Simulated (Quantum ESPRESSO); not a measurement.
# CaF2 (Fluorite): functionals and potentials for phonons, part 2 of 6

Wanted: the same phonon run on CaF2 (Fluorite) at several levels.

Quantum ESPRESSO 7.5; DFT LDA, scalar-relativistic, plane waves, PseudoDojo norm-conserving pseudopotentials.

So far. Step 2 (A first look): A gap of 6.9 eV opens on this mesh, so the crystal is taken as an insulator; the start stands at -6.7 GPa. Step 4 (Self-consistent run for the response): The cell stands at -0.011 GPa, close enough for phonons.

## Step 5: Zone-centre response

At q = 0 one unit cell holds all displacements; symmetry groups them into irreducible representations that are solved one by one. The response to a field gives ε∞ and the Born charges, which polar modes need.

The input, ph.in:

```
phonons
&INPUTPH
  prefix = 'x'
  outdir = './tmp'
  fildyn = 'g.dyn'
  tr2_ph = 1.0d-18
  epsil  = .true.
/
0.000000000000 0.000000000000 0.000000000000
```

Launch:

```console
> OMP_NUM_THREADS=1 mpirun -n 4 ph.x -nk 4 -in ph.in > ph.out
```

The log of the run:

```text
[banners, grids, parts of the stress and lines that vanish by symmetry left out]
[banner, memory and clock lines left out]
Program PHONON v.7.5

     ./tmp/x.save/

     IMPORTANT: XC functional enforced from input :
     Exchange-correlation= PW
                           (   1   4   0   0   0   0   0)
     Any further DFT definition will be discarded
     Please, verify this is what you really want

     G-vector sticks info

     Reading collected, re-writing distributed wavefunctions in ./tmp/

     Number and degeneracy of irreps per q-point
       N         xq(1)         xq(2)         xq(3)   N irreps
       1   0.000000000   0.000000000   0.000000000       3
        3   3   3

     Calculation of q =    0.0000000   0.0000000   0.0000000

     phonons

     bravais-lattice index     =            2
     lattice parameter (alat)  =      10.0541  a.u.
     unit-cell volume          =     254.0825 (a.u.)^3
     number of atoms/cell      =            3
     number of atomic types    =            2
     kinetic-energy cut-off    =      84.0000  Ry
     charge density cut-off    =     336.0000  Ry
     convergence threshold     =      1.0E-18
     beta                      =       0.7000
     number of iterations used =            4
     Exchange-correlation= PW
                           (   1   4   0   0   0   0   0)

     celldm(1)=   10.05414  celldm(2)=    0.00000  celldm(3)=    0.00000
     celldm(4)=    0.00000  celldm(5)=    0.00000  celldm(6)=    0.00000

     crystal axes: (cart. coord. in units of alat)
               a(1) = ( -0.5000  0.0000  0.5000 )
               a(2) = (  0.0000  0.5000  0.5000 )
               a(3) = ( -0.5000  0.5000  0.0000 )

     reciprocal axes: (cart. coord. in units 2 pi/alat)
               b(1) = ( -1.0000 -1.0000  1.0000 )
               b(2) = (  1.0000  1.0000  1.0000 )
               b(3) = ( -1.0000  1.0000 -1.0000 )

     Atoms inside the unit cell:

     Cartesian axes

     site n.  atom      mass           positions (alat units)
        1  Ca     40.0780   tau(    1) = (    0.00000    0.00000    0.00000  )
        2  F      18.9984   tau(    2) = (   -0.75000    0.75000    0.75000  )
        3  F      18.9984   tau(    3) = (   -0.25000    0.25000    0.25000  )

     Computing dynamical matrix for
                    q = (   0.0000000   0.0000000   0.0000000 )

     49 Sym.Ops. (with q -> -q+G )

     G cutoff =  860.3386  (  26469 G-vectors)     FFT grid: ( 45, 45, 45)
     number of k points=    29
                       cart. coord. in units 2pi/alat
        k(    1) = (   0.0000000   0.0000000   0.0000000), wk =   0.0039062
        k(    2) = (  -0.1250000   0.1250000  -0.1250000), wk =   0.0312500
        k(    3) = (  -0.2500000   0.2500000  -0.2500000), wk =   0.0312500
        [... further k-points left out ...]

     PseudoPot. # 1 for Ca read from file:
     ./pseudo/Ca.upf
     Pseudo is Norm-conserving + core correction, Zval = 10.0
     Using radial grid of 1724 points,  6 beta functions with:
                l(1) =   0
                l(2) =   0
                l(3) =   1
                l(4) =   1
                l(5) =   2
                l(6) =   2

     PseudoPot. # 2 for F  read from file:
     ./pseudo/F.upf
     Pseudo is Norm-conserving + core correction, Zval =  7.0
     Using radial grid of  824 points,  5 beta functions with:
                l(1) =   0
                l(2) =   0
                l(3) =   1
                l(4) =   1
                l(5) =   2

     Mode symmetry, O_h (m-3m)  point group:

     Electric field:
     Dielectric constant
     Born effective charges as d Force / d E

     Atomic displacements:
     There are    3 irreducible representations

     Representation     1      3 modes -  To be done

     Representation     2      3 modes -  To be done

     Representation     3      3 modes -  To be done

     Alpha used in Ewald sum =   2.8000

     Electric Fields Calculation

      iter #   1   av.it.:   6.1
      thresh= 1.000E-02 alpha_mix =  0.700 |ddv_scf|^2 =  1.053E-08

      iter #   2   av.it.:  13.2
      thresh= 1.026E-05 alpha_mix =  0.700 |ddv_scf|^2 =  1.453E-09

      iter #   3   av.it.:  12.8
      thresh= 3.812E-06 alpha_mix =  0.700 |ddv_scf|^2 =  2.122E-11

      iter #   4   av.it.:  13.0
      thresh= 4.607E-07 alpha_mix =  0.700 |ddv_scf|^2 =  4.075E-13

      iter #   5   av.it.:  12.5
      thresh= 6.384E-08 alpha_mix =  0.700 |ddv_scf|^2 =  7.648E-15

      iter #   6   av.it.:  12.9
      thresh= 8.745E-09 alpha_mix =  0.700 |ddv_scf|^2 =  1.586E-17

      iter #   7   av.it.:  12.4
      thresh= 3.982E-10 alpha_mix =  0.700 |ddv_scf|^2 =  7.453E-19

     End of electric fields calculation

          Dielectric constant in cartesian axis

          (       2.364570363       0.000000000       0.000000000 )
          (       0.000000000       2.364570363      -0.000000000 )
          (       0.000000000      -0.000000000       2.364570363 )

          Effective charges (d Force / dE) in cartesian axis without acoustic sum rule applied (asr)

           atom    1  Ca    Mean Z*:        2.38214
      Ex  (        2.38214       -0.00000       -0.00000 )
      Ey  (       -0.00000        2.38214        0.00000 )
      Ez  (       -0.00000        0.00000        2.38214 )
           atom    2  F     Mean Z*:       -1.19082
      Ex  (       -1.19082        0.00000        0.00000 )
      Ey  (        0.00000       -1.19082       -0.00000 )
      Ez  (        0.00000       -0.00000       -1.19082 )
           atom    3  F     Mean Z*:       -1.19082
      Ex  (       -1.19082        0.00000        0.00000 )
      Ey  (        0.00000       -1.19082       -0.00000 )
      Ez  (        0.00000       -0.00000       -1.19082 )

          Effective charges Sum: Mean:        0.00050
              0.00050        0.00000       -0.00000
             -0.00000        0.00050        0.00000
              0.00000        0.00000        0.00050

          Effective charges (d Force / dE) in cartesian axis with asr applied:
           atom    1  Ca    Mean Z*:        2.38198
      E*x (        2.38198       -0.00000       -0.00000 )
      E*y (       -0.00000        2.38198        0.00000 )
      E*z (       -0.00000        0.00000        2.38198 )
           atom    2  F     Mean Z*:       -1.19099
      E*x (       -1.19099        0.00000        0.00000 )
      E*y (        0.00000       -1.19099       -0.00000 )
      E*z (        0.00000       -0.00000       -1.19099 )
           atom    3  F     Mean Z*:       -1.19099
      E*x (       -1.19099        0.00000        0.00000 )
      E*y (        0.00000       -1.19099       -0.00000 )
      E*z (        0.00000       -0.00000       -1.19099 )

     Representation #   1 modes #   1   2   3

     Self-consistent Calculation

      iter #   1   av.it.:   7.8
      thresh= 1.000E-02 alpha_mix =  0.700 |ddv_scf|^2 =  9.053E-07

      iter #   2   av.it.:  12.9
      thresh= 9.515E-05 alpha_mix =  0.700 |ddv_scf|^2 =  5.999E-09

      iter #   3   av.it.:  13.0
      thresh= 7.746E-06 alpha_mix =  0.700 |ddv_scf|^2 =  2.561E-11

      iter #   4   av.it.:  13.2
      thresh= 5.060E-07 alpha_mix =  0.700 |ddv_scf|^2 =  3.068E-13

      iter #   5   av.it.:  12.9
      thresh= 5.539E-08 alpha_mix =  0.700 |ddv_scf|^2 =  2.366E-16

      iter #   6   av.it.:  12.8
      thresh= 1.538E-09 alpha_mix =  0.700 |ddv_scf|^2 =  9.098E-18

      iter #   7   av.it.:  13.3
      thresh= 3.016E-10 alpha_mix =  0.700 |ddv_scf|^2 =  2.856E-20

     End of self-consistent calculation

     Convergence has been achieved

     Representation #   2 modes #   4   5   6

     Self-consistent Calculation

[...]
End of self-consistent calculation

     Convergence has been achieved

     Representation #   3 modes #   7   8   9

     Self-consistent Calculation

      iter #   1   av.it.:   7.3
      thresh= 1.000E-02 alpha_mix =  0.700 |ddv_scf|^2 =  8.707E-07

      iter #   2   av.it.:  12.9
      thresh= 9.331E-05 alpha_mix =  0.700 |ddv_scf|^2 =  1.119E-07

      iter #   3   av.it.:  12.7
      thresh= 3.345E-05 alpha_mix =  0.700 |ddv_scf|^2 =  8.977E-10

      iter #   4   av.it.:  12.5
      thresh= 2.996E-06 alpha_mix =  0.700 |ddv_scf|^2 =  3.580E-12

      iter #   5   av.it.:  12.8
      thresh= 1.892E-07 alpha_mix =  0.700 |ddv_scf|^2 =  1.032E-14

      iter #   6   av.it.:  12.8
      thresh= 1.016E-08 alpha_mix =  0.700 |ddv_scf|^2 =  1.141E-16

      iter #   7   av.it.:  13.3
      thresh= 1.068E-09 alpha_mix =  0.700 |ddv_scf|^2 =  3.125E-19

     End of self-consistent calculation

     Convergence has been achieved

     Number of q in the star =    1
     List of q in the star:
          1   0.000000000   0.000000000   0.000000000

          Dielectric constant in cartesian axis

          (       2.364570363       0.000000000       0.000000000 )
          (       0.000000000       2.364570363      -0.000000000 )
          (       0.000000000      -0.000000000       2.364570363 )

          Effective charges (d Force / dE) in cartesian axis without acoustic sum rule applied (asr)

           atom    1  Ca    Mean Z*:        2.38214
      Ex  (        2.38214       -0.00000       -0.00000 )
      Ey  (       -0.00000        2.38214        0.00000 )
      Ez  (       -0.00000        0.00000        2.38214 )
           atom    2  F     Mean Z*:       -1.19082
      Ex  (       -1.19082        0.00000        0.00000 )
      Ey  (        0.00000       -1.19082       -0.00000 )
      Ez  (        0.00000       -0.00000       -1.19082 )
           atom    3  F     Mean Z*:       -1.19082
      Ex  (       -1.19082        0.00000        0.00000 )
      Ey  (        0.00000       -1.19082       -0.00000 )
      Ez  (        0.00000       -0.00000       -1.19082 )

          Effective charges Sum: Mean:        0.00050
              0.00050        0.00000       -0.00000
             -0.00000        0.00050        0.00000
              0.00000        0.00000        0.00050

          Effective charges (d Force / dE) in cartesian axis with asr applied:
           atom    1  Ca    Mean Z*:        2.38198
      E*x (        2.38198       -0.00000       -0.00000 )
      E*y (       -0.00000        2.38198        0.00000 )
      E*z (       -0.00000        0.00000        2.38198 )
           atom    2  F     Mean Z*:       -1.19099
      E*x (       -1.19099        0.00000        0.00000 )
      E*y (        0.00000       -1.19099       -0.00000 )
      E*z (        0.00000       -0.00000       -1.19099 )
           atom    3  F     Mean Z*:       -1.19099
      E*x (       -1.19099        0.00000        0.00000 )
      E*y (        0.00000       -1.19099       -0.00000 )
      E*z (        0.00000       -0.00000       -1.19099 )

     Diagonalizing the dynamical matrix

     q = (    0.000000000   0.000000000   0.000000000 )

 **************************************************************************
     freq (    1) =      -0.075464 [THz] =      -2.517221 [cm-1]
     freq (    2) =      -0.075464 [THz] =      -2.517221 [cm-1]
     freq (    3) =      -0.075464 [THz] =      -2.517221 [cm-1]
     freq (    4) =       8.358838 [THz] =     278.820828 [cm-1]
     freq (    5) =       8.358838 [THz] =     278.820828 [cm-1]
     freq (    6) =       8.358838 [THz] =     278.820828 [cm-1]
     freq (    7) =      10.180173 [THz] =     339.574018 [cm-1]
     freq (    8) =      10.180173 [THz] =     339.574018 [cm-1]
     freq (    9) =      10.180173 [THz] =     339.574018 [cm-1]
 **************************************************************************

     Mode symmetry, O_h (m-3m)  point group:

     freq (   1-   3) =         -2.5  [cm-1]   --> T_1u G_15  G_4- I
     freq (   4-   6) =        278.8  [cm-1]   --> T_1u G_15  G_4- I
     freq (   7-   9) =        339.6  [cm-1]   --> T_2g G_25' G_5+ R
```

The job ended after 2 min (4 MPI ranks of Intel Xeon 6975P-C (Granite Rapids), shared host; 7.9 min of CPU time).

This step gave:

| Item | Value |
| --- | --- |
| miss of the charge sum rule | 5.00e-4 e |
| largest acoustic frequency at the zone centre before the sum rule | -2.52 cm⁻¹ |
| highest optical zone-centre mode (no LO-TO term) | 339.6 cm⁻¹ |
| lowest optical zone-centre mode | 278.8 cm⁻¹ |
| mean high-frequency dielectric constant | 2.365 |
| largest Born charge in size (third of the trace) | 2.382 e |

Born charge (rows field, columns displacement), before the sum rule (e), principal values of the symmetric part by kind of site:

| atom | atoms with these values | low | middle | high | mean |
| --- | --- | --- | --- | --- | --- |
| Ca1 | 1 | 2.38 | 2.38 | 2.38 | 2.38 |
| F2 | 2 | -1.19 | -1.19 | -1.19 | -1.19 |

In full for Ca1:

```
2.38 0.00 0.00
0.00 2.38 0.00
0.00 0.00 2.38
```

High-frequency dielectric tensor:

```
2.36 0.00 0.00
0.00 2.36 0.00
0.00 0.00 2.36
```

The acoustic modes at Γ come out as far as 2.5 cm⁻¹ from zero, where they should vanish, a small numerical error; the Born charges miss their sum rule by 5.0e-4 e, which is good.

## Step 6: Modes with the sum rule

A rigid shift of the crystal must cost nothing, but grids and finite bases break this; the acoustic sum rule is imposed before the matrix is diagonalised again. With Born charges the intensities follow, and the static dielectric tensor.

The input, dynmat.in:

```
&INPUT
  fildyn = 'g.dyn'
  asr    = 'simple'
  fileig = 'dynmat.eig'
  lperm  = .true.
/
```

Launch:

```console
> dynmat.x -in dynmat.in > dynmat.out
```

The log of the run:

```text
[banner, memory and clock lines left out]
Program DYNMAT v.7.5

     Reading Dynamical Matrix from file g.dyn
     ...Force constants read
     ...epsilon and Z* read
     A direction for q was not specified:TO-LO splitting will be absent

     Polarizability (A^3 units)
     multiply by 0.687353 for Clausius-Mossotti correction
         4.088503    0.000000    0.000000
         0.000000    4.088503   -0.000000
         0.000000   -0.000000    4.088503

     IR activities are in (D/A)^2/amu units

# mode   [cm-1]    [THz]      IR
    1      0.00    0.0000    0.0000
    2      0.00    0.0000    0.0000
    3      0.00    0.0000    0.0000
    4    278.83    8.3592    6.7112
    5    278.83    8.3592    6.7112
    6    278.83    8.3592    6.7112
    7    339.59   10.1806    0.0000
    8    339.59   10.1806    0.0000
    9    339.59   10.1806    0.0000

Electronic dielectric permittivity tensor (relative, adimensional)
         2.364570    0.000000    0.000000
         0.000000    2.364570   -0.000000
         0.000000   -0.000000    2.364570

 ... with zone-center polar mode contributions
         7.254357   -0.000000   -0.000000
        -0.000000    7.254357    0.000000
        -0.000000    0.000000    7.254357

[end of the log left out, with the tail of the file of modes that dynmat.x writes under the same name]
```

Wall time 0.65 s (1 thread).

Numbers from this step:

```yaml
mean_static_dielectric_constant: 7.254
```

Unit eigenvectors of the mass-weighted matrix after the sum rule; no LO-TO term. Modes at Γ, with each element's share of the kinetic energy:

| mode | frequency (cm⁻¹) | symmetry | Ca % | F % |
| --- | --- | --- | --- | --- |
| 1 | 0.0 | acoustic | 51 | 49 |
| 2 | 0.0 | acoustic | 51 | 49 |
| 3 | 0.0 | acoustic | 51 | 49 |
| 4 | 278.8 | T1u | 49 | 51 |
| 5 | 278.8 | T1u | 49 | 51 |
| 6 | 278.8 | T1u | 49 | 51 |
| 7 | 339.6 | T2g | 0 | 100 |
| 8 | 339.6 | T2g | 0 | 100 |
| 9 | 339.6 | T2g | 0 | 100 |

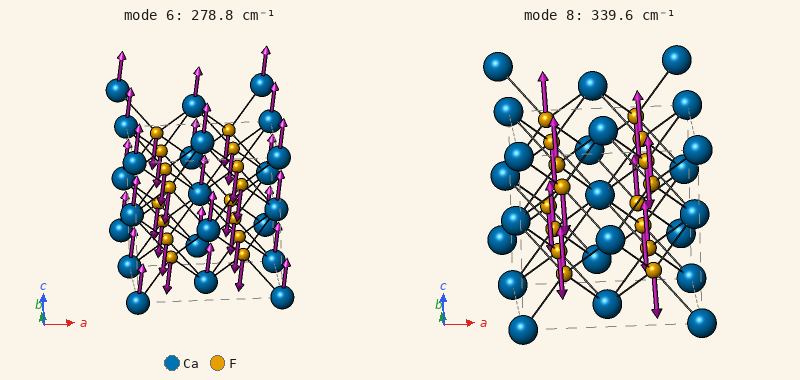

Displacement patterns of modes 6 and 8 at Γ; arrows are exaggerated. 1×2×1 conventional cells are drawn. Some periodic images of atoms are drawn too.

Degenerate modes summed, no LO-TO term. Lines of the infrared spectrum (strongest = 100):

```csv
position (cm⁻¹),lines merged,label,"IR intensity, relative"
279,3,T1u,100
340,3,T2g,0.0
```

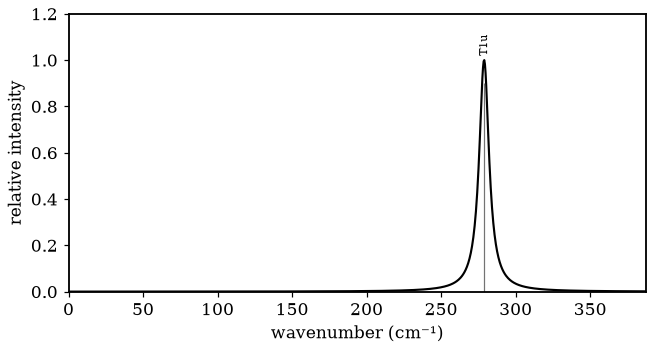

The infrared spectrum, broadened with Lorentzians of width 8 cm⁻¹; bars mark the lines.

Static dielectric tensor (ions relaxed, fixed cell):

```
7.25 0.00 0.00
0.00 7.25 0.00
0.00 0.00 7.25
```

The rule moves no optical mode by more than 0.1 cm⁻¹.

## Step 7: Modes along a direction of q (1 0 0)

A longitudinal polar mode sets up a macroscopic field that stiffens it; the term hangs on the direction from which q goes to zero.

The input, dynmat.in:

```
&INPUT
  fildyn = 'g.dyn'
  asr    = 'simple'
  fileig = 'dynmat.eig'
  q(1)   = 1.0
  q(2)   = 0.0
  q(3)   = 0.0
/
```

Launch:

```console
> dynmat.x -in dynmat.in > dynmat.out
```

The log of the run:

```text
[banner, memory and clock lines left out]
Program DYNMAT v.7.5

     Reading Dynamical Matrix from file g.dyn
     ...Force constants read
     ...epsilon and Z* read

     Polarizability (A^3 units)
     multiply by 0.687353 for Clausius-Mossotti correction
         4.088503    0.000000    0.000000
         0.000000    4.088503   -0.000000
         0.000000   -0.000000    4.088503

     IR activities are in (D/A)^2/amu units

# mode   [cm-1]    [THz]      IR
    1     -0.00   -0.0000    0.0000
    2     -0.00   -0.0000    0.0000
    3     -0.00   -0.0000    0.0000
    4    278.83    8.3592    6.7112
    5    278.83    8.3592    6.7112
    6    339.59   10.1806    0.0000
    7    339.59   10.1806    0.0000
    8    339.59   10.1806    0.0000
    9    488.39   14.6416    6.7112

[end of the log left out, with the tail of the file of modes that dynmat.x writes under the same name]
```

Elapsed: 0.64 s, on 1 thread.

Numbers from this step:

```yaml
highest_mode_moved_by_the_lo_to_term: 488.4 cm⁻¹
```

Zone-centre frequencies as printed; negative means imaginary. Modes:

```csv
mode,frequency (cm⁻¹)
1,0
2,0
3,0
4,278.8
5,278.8
6,339.6
7,339.6
8,339.6
9,488.4
```

The field moves one mode, from 279 to 488 cm⁻¹; the others stay.

[end of part 2 of 6]

[Host names and launcher messages were left out of these logs when they were recorded.]

[Logs are printed without paths, hosts, clocks, repeated set-up lines and the standing remarks that a program may print on its own settings, such as how far it seeks lower states.]

[Hosts, paths, dates, database ids (printed as entryN), source tags and the programs' standing remarks are cut or masked in the printed files.]
